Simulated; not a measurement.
# H2O: geometry relaxation

System: H2O.
Method: RKS PBE0-D4/def2-TZVP.

Figures and captions count atoms from 1; the log counts them from 0 in places.

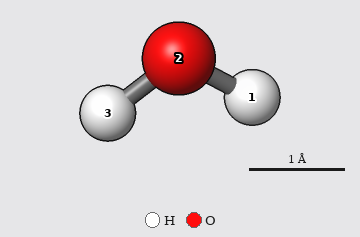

*The starting structure (ball-and-stick view, seen at a tilt; atoms are numbered from 1 in the order of the input).*

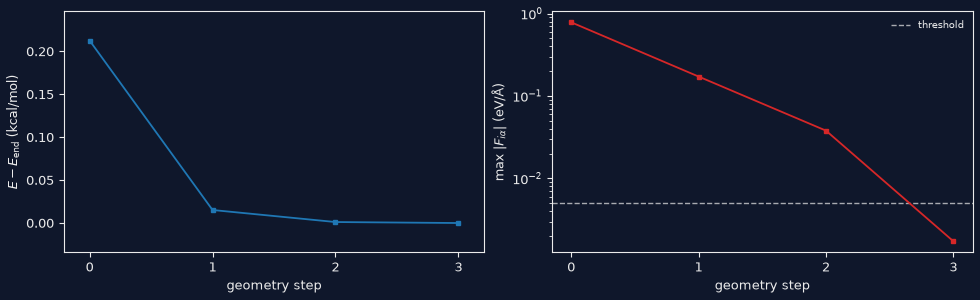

*Progress of the relaxation, step by step (the first geometry is step 0 here and step 1 in the log).*

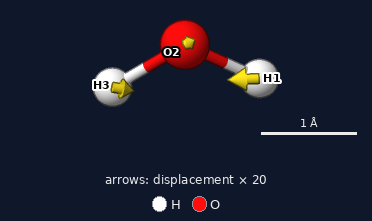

*The starting structure with the displacements as yellow arrows, magnified 20 times (ball-and-stick view, seen at a tilt). The two geometries are laid on each other by the best rigid fit.*

The atom that moves furthest after the best rigid fit is H1 (0.017 Å). Largest moves by element: H 0.017 Å, O 0.007 Å. Distances before and after: H1–O2 0.976 → 0.960 Å. Over 3 geometry steps the energy falls by 0.21 kcal/mol. The largest force component goes from 0.78 to 0.0017 eV/Å. (Atoms are counted from 1 in the order of the input.)

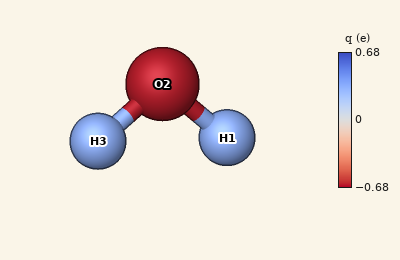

*Mulliken charges, as the colour of each atom (ball-and-stick view, seen at a tilt; atoms are numbered from 1 in the order of the input; Mulliken charges depend strongly on the basis).*

By element: H +0.32 and O −0.65 e.

The input and output of the run follow.

### Input
```yaml
crystal:
  periodic: [false, false, false]
  atoms:
    - {symbol: H, position_ang: [-0.239966, 1.569917, -1.447649]}
    - {symbol: O, position_ang: [-0.063856, 2.419276, -1.000375]}
    - {symbol: H, position_ang: [0.653627, 2.838901, -1.479979]}
basis:
  gaussian: {orbitals: def2-TZVP}
hamiltonian: {xc: pbe0, dispersion: d4}
relax: {f_tol: 0.005, max_steps: 200}
```

Launched with:
```bash
dft run in.yaml --threads 4 --pin off --events-out ev --progress --plain --max-ram 9574MiB
```

### What the program printed
```
Functional definition: PBE0
  name "PBE0"
  cite "Adamo & Barone, J. Chem. Phys. 110, 6158 (1999) doi:10.1063/1.478522"
  cite "Perdew, Burke & Ernzerhof, Phys. Rev. Lett. 77, 3865 (1996) doi:10.1103/PhysRevLett.77.3865"
  parent pbe
  parameter a = 0.25
  parameter kappa = 0.804
  parameter beta = 0.06672455060314922
  exchange = (1 - a)*pbe_x(kappa = kappa, mu = beta*pi^2/3) + a*exact_x
  correlation = pbe_c(beta = beta)
239 factors; their error is unknown
mean field evaluation 1: about -2074.4182 eV, gradient 5.0e1 eV
mean field evaluation 2: about -2069.4991 eV, gradient 7.3e1 eV
mean field evaluation 4: about -2078.3202 eV, gradient 1.7e-1 eV
mean field evaluation 8: about -2078.3238 eV, gradient 2.5e-1 eV
mean field -2078.32383918 eV, -76.3769923515 hartree, gradient 3.0e-5 eV, S^2 0.000000; 0 other end points of the search recorded, 0 dependent functions left out
the calculation of the forces begins
reference -2078.32385332 eV, -76.3769928708 hartree; 5, 5 occupied and 38, 38 virtual orbitals, 239 factors
relax step   1: F+E_penalty+E_count = -2078.32811062 eV  Δ(F+E_penalty+E_count) = +0.000e0 eV  max|allowed force component| = 7.845e-1 eV/Å  Δτ_max = 0.0000 Å  (23 SCF iters, accepted)
these checks for a lower state are left out or cut short: starts, cluster_reference, orbital_swaps, neighbouring_geometries, increment
239 factors; their error is unknown
mean field evaluation 16: about -2078.3274 eV, gradient 9.7e-1 eV
mean field -2078.33241865 eV, -76.3773076411 hartree, gradient 1.2e-5 eV, S^2 0.000000; 0 other end points of the search recorded, 0 dependent functions left out
the calculation of the forces begins
reference -2078.33243266 eV, -76.3773081558 hartree; 5, 5 occupied and 38, 38 virtual orbitals, 239 factors
relax step   2: F+E_penalty+E_count = -2078.33667428 eV  Δ(F+E_penalty+E_count) = -8.564e-3 eV  max|allowed force component| = 1.724e-1 eV/Å  Δτ_max = 0.0121 Å  (27 SCF iters, accepted)
these checks for a lower state are left out or cut short: starts, cluster_reference, orbital_swaps, neighbouring_geometries, increment
239 factors; their error is unknown
mean field -2078.33302352 eV, -76.3773298696 hartree, gradient 1.2e-5 eV, S^2 0.000000; 0 other end points of the search recorded, 0 dependent functions left out
the calculation of the forces begins
reference -2078.33303754 eV, -76.3773303850 hartree; 5, 5 occupied and 38, 38 virtual orbitals, 239 factors
relax step   3: F+E_penalty+E_count = -2078.33728213 eV  Δ(F+E_penalty+E_count) = -6.078e-4 eV  max|allowed force component| = 3.804e-2 eV/Å  Δτ_max = 0.0066 Å  (28 SCF iters, accepted)
these checks for a lower state are left out or cut short: starts, cluster_reference, orbital_swaps, neighbouring_geometries, increment
239 factors; their error is unknown
mean field evaluation 32: about -2078.3295 eV, gradient 2.8e-1 eV
mean field -2078.33307678 eV, -76.3773318268 hartree, gradient 1.2e-5 eV, S^2 0.000000; 0 other end points of the search recorded, 0 dependent functions left out
the calculation of the forces begins
reference -2078.33309078 eV, -76.3773323415 hartree; 5, 5 occupied and 38, 38 virtual orbitals, 239 factors
relax step   4: F+E_penalty+E_count = -2078.33733247 eV  Δ(F+E_penalty+E_count) = -5.034e-5 eV  max|allowed force component| = 1.730e-3 eV/Å  Δτ_max = 0.0014 Å  (27 SCF iters, accepted)
239 factors; their error is unknown
mean field -2078.33307678 eV, -76.3773318268 hartree, gradient 1.2e-5 eV, S^2 0.000000; 1 other end points of the search recorded, 0 dependent functions left out
the calculation of the forces begins
reference -2078.33309078 eV, -76.3773323415 hartree; 5, 5 occupied and 38, 38 virtual orbitals, 239 factors
Total energy: -2078.33734648 eV, -76.3774887355 hartree
Atom 0 at    -0.230056     1.584245    -1.447815 Å, force     0.000670     0.000183    -0.000606 eV/Å
Atom 1 at    -0.068937     2.415982    -0.997222 Å, force    -0.001508     0.000072     0.001730 eV/Å
Atom 2 at     0.648798     2.827866    -1.482966 Å, force     0.000838    -0.000255    -0.001124 eV/Å
Dipole moment:     0.205255    -0.154818    -0.345275 e Å
```

### Trajectory as extended XYZ (Å, eV, eV/Å), 4 frames, from step=1 to step=4
```
3
Properties=species:S:1:pos:R:3:forces:R:3 step=1 energy=-2078.32811
H    -0.2400    1.5699   -1.4476    0.2625   0.7845   0.3022
O    -0.0639    2.4193   -1.0004   -0.2410  -0.6538  -0.2271
H     0.6536    2.8389   -1.4800   -0.0214  -0.1307  -0.0751
3
Properties=species:S:1:pos:R:3:forces:R:3 step=2 energy=-2078.33667
H    -0.2335    1.5802   -1.4470    0.0758   0.1724   0.0463
O    -0.0670    2.4160   -0.9994   -0.0818  -0.1276  -0.0057
H     0.6503    2.8319   -1.4816    0.0060  -0.0448  -0.0406
3
Properties=species:S:1:pos:R:3:forces:R:3 step=3 energy=-2078.33728
H    -0.2291    1.5849   -1.4484   -0.0125   0.0062   0.0186
O    -0.0696    2.4165   -0.9961    0.0235  -0.0157  -0.0380
H     0.6485    2.8267   -1.4835   -0.0110   0.0095   0.0195
3
Properties=species:S:1:pos:R:3:forces:R:3 step=4 energy=-2078.33733
H    -0.2301    1.5842   -1.4478    0.0007   0.0002  -0.0006
O    -0.0689    2.4160   -0.9972   -0.0015   0.0001   0.0017
H     0.6488    2.8279   -1.4830    0.0008  -0.0003  -0.0011
```

### Results in brief

```json
{"quantity": "outcome", "value": "converged"}
{"quantity": "total energy", "value": "−2078.3373 eV"}
{"quantity": "mean-field energy", "value": "−2078.3331 eV"}
{"quantity": "dispersion energy", "value": "−0.0043 eV"}
{"quantity": "SCF solution under orbital rotations", "value": "stable"}
{"quantity": "largest force (length of the vector) at the end", "value": "0.002 eV/Å"}
{"quantity": "dipole moment", "value": "2.07 D"}
{"quantity": "hardware", "value": "4 threads of AMD EPYC, 31 GiB of memory available, shared host"}
{"quantity": "peak memory", "value": "0.52 GiB"}
```

Timing: the PBE0-D4/def2-TZVP relaxation behind this (3 atoms in its input) took 0.35 s (wall time) on 4 threads of AMD EPYC 9R45. The machine was shared, and the program was a development build.
